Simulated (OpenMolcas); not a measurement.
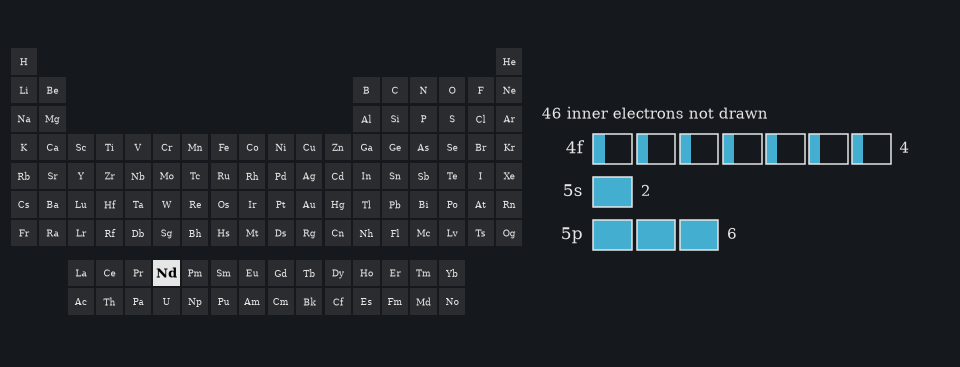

Left, the place of neodymium in the periodic table; right, the outer shells of the leading configuration of the lowest level: a box for each of the 2l + 1 orbitals, shaded by the share of the shell that is filled, with the electron count at the right.

**Nd²⁺: multiconfigurational calculation (part 1 of 2)**

Nd²⁺, among 6 point charges of −1 e at 2.41 Å, tetragonal octahedron (D4h), axial distortion 1.11, whose field is part of the energies. Computed at this level: state-averaged CASSCF, active space 4 electrons in the shell 4f, basis ANO-RCC-VDZP, DKH2 scalar Hamiltonian, spin-orbit coupling by RASSI with atomic mean-field integrals (OpenMolcas).

### Summary

- outcome: converged
- energy of the lowest spin-free term: −9618.01832 hartree
- energy of the lowest spin-orbit level: −9618.03308 hartree
- largest spread among components of a term: 0.3 cm⁻¹
- hardware: 1 CPU thread, shared host
- wall time: 67 s

### Remarks

Without dynamic correlation the splittings between terms come out too large, often by 20 to 50 %. Limits: high states of lower spin left out of the spin-orbit mixing; point charges have no covalency; spin-free states above about 35,000 cm⁻¹ are left out of the spin-orbit step.

### The input
```
&GATEWAY
Coord
1

Nd 0.0 0.0 0.0
Basis=ANO-RCC-VDZP
Group=XYZ
NoMove
AngMom=0.0 0.0 0.0
AMFI
XField
3 Angstrom 0
2.410000 0.000000 0.000000 -1.000000
0.000000 2.410000 0.000000 -1.000000
0.000000 0.000000 2.675100 -1.000000
&SEWARD
&RASSCF
FileOrb=start.orb
Symmetry=1
Spin=5
nActEl=4 0 0
Inactive=15 12
Ras2=0 7
CIRoot=35 35 1
SDav=35
CIMx=300
Iter=120 100
PrWF=0.3
OrbListing=Nothing
MaxOrb=0
>>> COPY $Project.JobIph JOB001
&RASSCF
FileOrb=start.orb
Symmetry=1
Spin=3
nActEl=4 0 0
Inactive=15 12
Ras2=0 7
CIRoot=162 162 1
SDav=210
CIMx=300
Iter=120 100
PrWF=0.3
OrbListing=Nothing
MaxOrb=0
CIOnly
>>> COPY $Project.JobIph JOB002
&RASSCF
FileOrb=start.orb
Symmetry=1
Spin=1
nActEl=4 0 0
Inactive=15 12
Ras2=0 7
CIRoot=162 162 1
SDav=196
CIMx=300
Iter=120 100
PrWF=0.3
OrbListing=Nothing
MaxOrb=0
CIOnly
>>> COPY $Project.JobIph JOB003
&RASSI
NrOfJobIphs=3 33 106 31
1 2 3 4 5 6 7 8 9 10 11 12 13 14 15 16 17 18 19 20 21 22 23 24 25 26 27
28 29 30 31 32 33
1 2 3 4 5 6 7 8 9 10 11 12 13 14 15 16 17 18 19 20 21 22 23 24 25 26 27
28 29 30 31 32 33 34 35 36 37 38 39 40 41 42 43 44 45 46 47 48 49 50 51
52 53 54 55 56 57 58 59 60 61 62 63 64 65 66 67 68 69 70 71 72 73 74 75
76 77 78 79 80 81 82 83 84 85 86 87 88 89 90 91 92 93 94 95 96 97 98 99
100 101 102 103 104 105 106
1 2 3 4 5 6 7 8 9 10 11 12 13 14 15 16 17 18 19 20 21 22 23 24 25 26 27
28 29 30 31
IphNames
JOB001
JOB002
JOB003
EJob
SpinOrbit
DIPRint=1.0
SOCoupling=1000.0
Subsets=2
Property=9
'ANGMOM' 1 'ANGMOM' 2 'ANGMOM' 3 'MLTPL  1' 1 'MLTPL  1' 2 'MLTPL  1' 3
'AMFI' 1 'AMFI' 2 'AMFI' 3
SOProperty=3
'ANGMOM' 1 'ANGMOM' 2 'ANGMOM' 3
```

The file start.orb holds starting orbitals from an earlier step. A driver script formed the levels outside the program, from RASSI's spin-orbit matrix and the active-space energies, averaged over the components of each term or state.

Launched with:
```bash
OMP_NUM_THREADS=1 MOLCAS_MEM=2252 MOLCAS_PROJECT=a pymolcas a.inp > a.log  # once for each step of the input, in one work folder
```

### Output (extracts)
```
--- SEWARD ---
Basis set label: ND.ANO-RCC...7S6P4D2F1G.

      Electronic valence basis set:
      ------------------
      Associated Effective Charge  60.000000 au
      Associated Actual Charge     60.000000 au
      Nuclear Model: Point charge

      Shell  nPrim  nBasis  Cartesian Spherical Contaminant
         s      25       7        X
         p      22       6        X
         d      15       4                 X
         f      11       2                 X
         g       4       1                 X
                  Relativistic Douglas-Kroll-Hess integrals:
                    - DKH order of Hamiltonian: 2
                    - DKH order of Properties : 0
                  Atomic mean-field integrals
--- RASSCF ---
Wave function specifications:
      -----------------------------

      Number of closed shell electrons          54
      Number of electrons in active shells       4
      Max number of holes in RAS1 space          0
      Max nr of electrons in RAS3 space          0
      Number of inactive orbitals               27
      Number of active orbitals                  7
      Number of secondary orbitals              34
      Spin quantum number                      2.0
      State symmetry                             1
Orbital specifications:
      -----------------------

      Symmetry species                           1   2
                                                ag  au
      Frozen orbitals                            0   0
      Inactive orbitals                         15  12
      Active orbitals                            0   7
      RAS1 orbitals                              0   0
      RAS2 orbitals                              0   7
      RAS3 orbitals                              0   0
      Secondary orbitals                        21  13
      Deleted orbitals                           0   0
      Number of basis functions                 36  32
      Number of CSFs                            35
      Number of root(s) required                35
      Iter CI   SX   CI       RASSCF       Energy    max ROT     max BLB   max BLB  Level Ln srch  Step   QN
          iter iter root      energy       change     param      element    value   shift minimum  type update
 Nr of preliminary CI iterations:   1
      Total energies have been shifted. Add                -9000.00 au
        1   1    9    0  -617.94641357    0.00E+00   3.55E-02   12  25 2  4.81E-02*  0.80   0.00    SX    NO
        2   1    9    0  -617.95575830   -9.34E-03* -6.07E-03   11  24 1 -2.61E-02*  0.71   0.00    SX    NO
        3   1    8    0  -617.95673279   -9.74E-04*  3.86E-03   12  25 2  5.19E-03*  0.74   0.00    SX    NO
        4   1    8    0  -617.95687600   -1.43E-04* -1.65E-03   15  16 1  3.03E-03*  0.73   0.00    SX    NO
        5   1    7    0  -617.95690179   -2.58E-05* -1.56E-03   11  21 2  9.34E-04*  0.73   1.13    QN   YES
        6   1    7    0  -617.95690895   -7.16E-06* -7.22E-04   10  23 1  3.33E-04*  0.73   1.38    QN   YES
        7   1    6    0  -617.95690973   -7.76E-07* -1.01E-04   15  16 1 -1.41E-04*  0.73   1.07    QN   YES
        8   1    5    0  -617.95690975   -2.84E-08*  4.62E-05   15  16 1 -5.69E-05   0.73   1.53    QN   YES
        9   1    5    0  -617.95690976   -5.25E-09  -3.32E-06   11  21 2 -6.27E-06   0.73   1.04    QN   YES
      Convergence after  9 iterations
       10   1    5    0  -617.95690976   -9.28E-11  -3.32E-06   11  21 2 -2.56E-06   0.73   1.04    QN   YES
      Natural orbitals and occupation numbers for root  1
      sym 2:   0.486712   0.798935   0.564567   0.588508   0.486712   0.510000   0.564567
      Natural orbitals and occupation numbers for root  2
      sym 2:   0.621826   0.408315   0.597371   0.044672   0.969353   0.403132   0.955331
      Natural orbitals and occupation numbers for root  3
      sym 2:   0.621826   0.955331   0.969353   0.403132   0.408315   0.044672   0.597371
::    RASSCF root number  1 Total energy:  -9618.01831565
::    RASSCF root number  2 Total energy:  -9618.01823565
::    RASSCF root number  3 Total energy:  -9618.01823565
::    RASSCF root number  4 Total energy:  -9618.01813480
::    RASSCF root number  5 Total energy:  -9618.01799846
::    RASSCF root number  6 Total energy:  -9618.01799846
::    RASSCF root number  7 Total energy:  -9618.01789007
::    RASSCF root number  8 Total energy:  -9618.01769317
::    RASSCF root number  9 Total energy:  -9618.01768700
::    RASSCF root number 10 Total energy:  -9618.01660903
::    RASSCF root number 11 Total energy:  -9618.01658554
::    RASSCF root number 12 Total energy:  -9618.01658554
::    RASSCF root number 13 Total energy:  -9618.01656262
::    RASSCF root number 14 Total energy:  -9617.95820164
::    RASSCF root number 15 Total energy:  -9617.95744273
::    RASSCF root number 16 Total energy:  -9617.95744273
::    RASSCF root number 17 Total energy:  -9617.95715890
::    RASSCF root number 18 Total energy:  -9617.95703844
::    RASSCF root number 19 Total energy:  -9617.95682014
::    RASSCF root number 20 Total energy:  -9617.95583175
::    RASSCF root number 21 Total energy:  -9617.95583175
::    RASSCF root number 22 Total energy:  -9617.92365134
::    RASSCF root number 23 Total energy:  -9617.92292658
::    RASSCF root number 24 Total energy:  -9617.92292658
::    RASSCF root number 25 Total energy:  -9617.92285140
::    RASSCF root number 26 Total energy:  -9617.92248890
::    RASSCF root number 27 Total energy:  -9617.92209896
::    RASSCF root number 28 Total energy:  -9617.92092876
::    RASSCF root number 29 Total energy:  -9617.92092876
::    RASSCF root number 30 Total energy:  -9617.92092054
--- RASSCF ---
Wave function specifications:
      -----------------------------

      Number of closed shell electrons          54
      Number of electrons in active shells       4
      Max number of holes in RAS1 space          0
      Max nr of electrons in RAS3 space          0
      Number of inactive orbitals               27
      Number of active orbitals                  7
      Number of secondary orbitals              34
      Spin quantum number                      1.0
      State symmetry                             1
Orbital specifications:
      -----------------------

      Symmetry species                           1   2
                                                ag  au
      Frozen orbitals                            0   0
      Inactive orbitals                         15  12
      Active orbitals                            0   7
      RAS1 orbitals                              0   0
      RAS2 orbitals                              0   7
      RAS3 orbitals                              0   0
      Secondary orbitals                        21  13
      Deleted orbitals                           0   0
      Number of basis functions                 36  32
      Number of CSFs                           210
      Number of root(s) required               162
      Iter CI   SX   CI       RASSCF       Energy    max ROT     max BLB   max BLB  Level Ln srch  Step   QN
          iter iter root      energy       change     param      element    value   shift minimum  type update
 Nr of preliminary CI iterations:   1
        1   1    0    0 -9617.87499509    0.00E+00   0.00E+00   15  28 2 -5.94E-03*  0.00   0.00    SX    NO
      Natural orbitals and occupation numbers for root  1
      sym 2:   0.537774   0.604303   0.604303   0.543543   0.597524   0.574780   0.537774
      Natural orbitals and occupation numbers for root  2
      sym 2:   0.525952   0.545608   0.599981   0.607073   0.583891   0.554567   0.582928
      Natural orbitals and occupation numbers for root  3
      sym 2:   0.525952   0.607073   0.582928   0.599981   0.583891   0.545608   0.554567
::    RASSCF root number  1 Total energy:  -9617.94623195
::    RASSCF root number  2 Total energy:  -9617.94619968
::    RASSCF root number  3 Total energy:  -9617.94619968
::    RASSCF root number  4 Total energy:  -9617.94615588
::    RASSCF root number  5 Total energy:  -9617.94588411
::    RASSCF root number  6 Total energy:  -9617.94583910
::    RASSCF root number  7 Total energy:  -9617.94583910
::    RASSCF root number  8 Total energy:  -9617.94571233
::    RASSCF root number  9 Total energy:  -9617.94571233
::    RASSCF root number 10 Total energy:  -9617.94565245
::    RASSCF root number 11 Total energy:  -9617.94562010
::    RASSCF root number 12 Total energy:  -9617.94554878
::    RASSCF root number 13 Total energy:  -9617.94554091
::    RASSCF root number 14 Total energy:  -9617.94553751
::    RASSCF root number 15 Total energy:  -9617.94553751
::    RASSCF root number 16 Total energy:  -9617.92709316
::    RASSCF root number 17 Total energy:  -9617.92690144
::    RASSCF root number 18 Total energy:  -9617.92675539
::    RASSCF root number 19 Total energy:  -9617.92675539
::    RASSCF root number 20 Total energy:  -9617.92636347
::    RASSCF root number 21 Total energy:  -9617.92606619
::    RASSCF root number 22 Total energy:  -9617.92606619
::    RASSCF root number 23 Total energy:  -9617.92471911
::    RASSCF root number 24 Total energy:  -9617.92436067
::    RASSCF root number 25 Total energy:  -9617.92436067
::    RASSCF root number 26 Total energy:  -9617.92410971
::    RASSCF root number 27 Total energy:  -9617.91909644
::    RASSCF root number 28 Total energy:  -9617.91909644
::    RASSCF root number 29 Total energy:  -9617.91898841
::    RASSCF root number 30 Total energy:  -9617.91898702
--- RASSCF ---
Wave function specifications:
      -----------------------------

      Number of closed shell electrons          54
      Number of electrons in active shells       4
      Max number of holes in RAS1 space          0
      Max nr of electrons in RAS3 space          0
      Number of inactive orbitals               27
      Number of active orbitals                  7
      Number of secondary orbitals              34
      Spin quantum number                      0.0
      State symmetry                             1
Orbital specifications:
      -----------------------

      Symmetry species                           1   2
                                                ag  au
      Frozen orbitals                            0   0
      Inactive orbitals                         15  12
      Active orbitals                            0   7
      RAS1 orbitals                              0   0
      RAS2 orbitals                              0   7
      RAS3 orbitals                              0   0
      Secondary orbitals                        21  13
      Deleted orbitals                           0   0
      Number of basis functions                 36  32
      Number of CSFs                           196
      Number of root(s) required               162
      Iter CI   SX   CI       RASSCF       Energy    max ROT     max BLB   max BLB  Level Ln srch  Step   QN
          iter iter root      energy       change     param      element    value   shift minimum  type update
 Nr of preliminary CI iterations:   1
        1   1    0    0 -9617.81411700    0.00E+00   0.00E+00   15  28 2 -1.03E-02*  0.00   0.00    SX    NO
      Natural orbitals and occupation numbers for root  1
      sym 2:   0.406436   0.734487   0.441573   0.910867   0.441573   0.658626   0.406436
      Natural orbitals and occupation numbers for root  2
      sym 2:   0.665238   0.738588   0.338329   0.858580   0.528183   0.638933   0.232150
      Natural orbitals and occupation numbers for root  3
      sym 2:   0.232150   0.738588   0.338329   0.858580   0.528183   0.638933   0.665238
::    RASSCF root number  1 Total energy:  -9617.90262135
::    RASSCF root number  2 Total energy:  -9617.90259698
::    RASSCF root number  3 Total energy:  -9617.90259698
::    RASSCF root number  4 Total energy:  -9617.90252855
::    RASSCF root number  5 Total energy:  -9617.90250244
::    RASSCF root number  6 Total energy:  -9617.90236741
::    RASSCF root number  7 Total energy:  -9617.90236741
::    RASSCF root number  8 Total energy:  -9617.90216061
::    RASSCF root number  9 Total energy:  -9617.90215543
::    RASSCF root number 10 Total energy:  -9617.90189572
::    RASSCF root number 11 Total energy:  -9617.90189572
::    RASSCF root number 12 Total energy:  -9617.90156718
::    RASSCF root number 13 Total energy:  -9617.90156349
::    RASSCF root number 14 Total energy:  -9617.90110950
::    RASSCF root number 15 Total energy:  -9617.90110950
::    RASSCF root number 16 Total energy:  -9617.90043593
::    RASSCF root number 17 Total energy:  -9617.90043578
::    RASSCF root number 18 Total energy:  -9617.88917796
::    RASSCF root number 19 Total energy:  -9617.88905898
::    RASSCF root number 20 Total energy:  -9617.88858838
::    RASSCF root number 21 Total energy:  -9617.88858838
::    RASSCF root number 22 Total energy:  -9617.88847243
::    RASSCF root number 23 Total energy:  -9617.88057586
::    RASSCF root number 24 Total energy:  -9617.88057586
::    RASSCF root number 25 Total energy:  -9617.88020527
::    RASSCF root number 26 Total energy:  -9617.87916500
::    RASSCF root number 27 Total energy:  -9617.87870512
::    RASSCF root number 28 Total energy:  -9617.87783780
::    RASSCF root number 29 Total energy:  -9617.87711284
::    RASSCF root number 30 Total energy:  -9617.87711284
```

(Continued in part 2.)
